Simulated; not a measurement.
# S4: single-point calculation

The run: single-point calculation of S4. Method and program: RKS PBE0-D4/def2-SVP.

The geometry comes from this level: PBE-D4/def2-TZVPD.

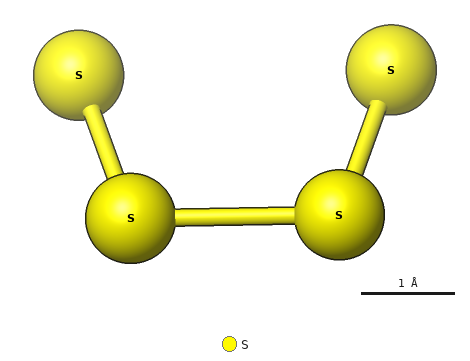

**Figure 1.** The input geometry (ball-and-stick view, seen at a tilt). Bond lengths as drawn: S–S 1.97 to 2.25 Å.

Input
```yaml
crystal:
  periodic: [false, false, false]
  atoms:
    - {symbol: S, position_ang: [-0.663794, 1.813142, 0.004115]}
    - {symbol: S, position_ang: [1.893022, -0.379710, -0.020310]}
    - {symbol: S, position_ang: [-1.467984, 0.015182, 0.016384]}
    - {symbol: S, position_ang: [0.238755, -1.448615, -0.000190]}
basis:
  gaussian: {orbitals: def2-SVP}
hamiltonian: {xc: pbe0, dispersion: d4}
output: {orbitals: {seedname: orbitals}}
```

Hardware: 4 threads of Arm Neoverse V2, 23 GiB of memory available, shared host.

Command:
```bash
dft run in.yaml --threads 4 --pin off --events-out ev --progress --plain --max-ram 3916MiB
```

The program's output
```
Functional definition: PBE0
  name "PBE0"
  cite "Adamo & Barone, J. Chem. Phys. 110, 6158 (1999) doi:10.1063/1.478522"
  cite "Perdew, Burke & Ernzerhof, Phys. Rev. Lett. 77, 3865 (1996) doi:10.1103/PhysRevLett.77.3865"
  parent pbe
  parameter a = 0.25
  parameter kappa = 0.804
  parameter beta = 0.06672455060314922
  exchange = (1 - a)*pbe_x(kappa = kappa, mu = beta*pi^2/3) + a*exact_x
  correlation = pbe_c(beta = beta)
646 factors; integrals over basis functions are off by at most 9.9e-4 eV
mean field evaluation 1: about -43310.3947 eV, gradient 2.2e1 eV
mean field evaluation 2: about -43298.1375 eV, gradient 6.6e1 eV
mean field evaluation 4: about -43311.9442 eV, gradient 1.2e0 eV
mean field evaluation 8: about -43311.9509 eV, gradient 1.7e-1 eV
mean field evaluation 16: about -43311.9510 eV, gradient 2.6e-5 eV
mean field -43311.95099608 eV, -1591.6848412111 hartree, gradient 2.6e-5 eV, S^2 0.000000; 0 other end points of the search recorded, 0 dependent functions left out
reference -43311.95100928 eV, -1591.6848416963 hartree; 32, 32 occupied and 40, 40 virtual orbitals, 646 factors
Total energy: -43312.12294300 eV, -1591.6911601438 hartree
```

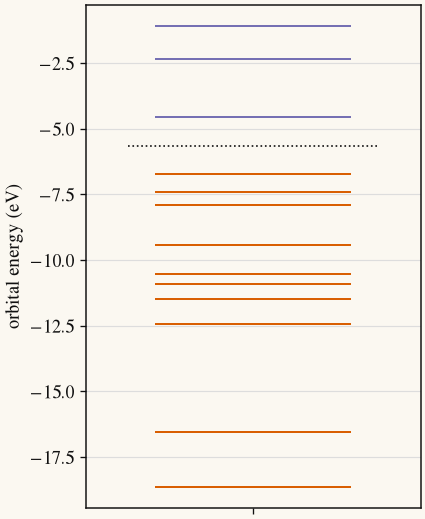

**Figure 2.** Orbital energies near the frontier; the dotted line parts filled from empty levels, and levels within 0.02 eV of each other stand side by side. Highest filled −6.70 eV, lowest empty −4.57 eV, 2.13 eV apart.

Summary

```csv
quantity,value
outcome,converged
total energy,−43312.1229 eV
mean-field energy,−43311.9510 eV
dispersion energy,−0.1719 eV
SCF solution under orbital rotations,stable
HOMO,−6.70 eV
LUMO,−4.57 eV
wall time,0.55 s (CPU time 1.8 s)
peak memory,0.13 GiB
```
